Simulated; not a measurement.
# MgTe: the dielectric function

MgTe in the cubic space group F4̄3m, with a = 6.464 Å. The response was computed with PBE, from independent transitions between the bands, on a mesh of 8 × 8 × 8 k-points, with Gaussian lines of 0.17 eV full width.

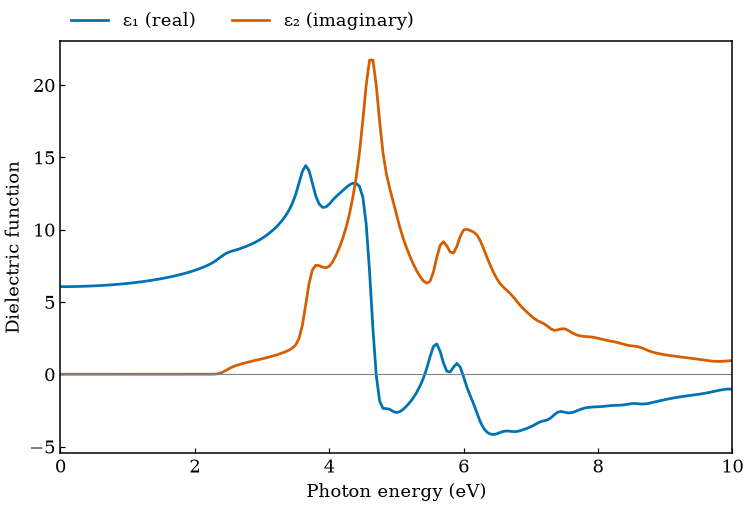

**What refractive index does the plot give for light well below the gap?** √6.05 = 2.46.

**At which photon energy is ε₂ largest?** At 4.6 eV.

Small bumps, above all near the onset, can be left over from the k-mesh. Excitons are missing, so measured absorption is stronger near its onset. Local fields are left out too. PBE as a rule gives too small a gap, while the missing spin–orbit coupling, sizeable for Te, as a rule widens it. This is not the usual form of MgTe, which has the space group P6₃mc.

Run time: 8.8 s on 4 threads of Intel Xeon Platinum 8259CL at 2.50GHz (Skylake/Cascade Lake), shared host (SCF and optical response, PBE, MgTe, 2 atoms, k-mesh 6×6×6, cutoff 420 eV, dense mesh 8×8×8).
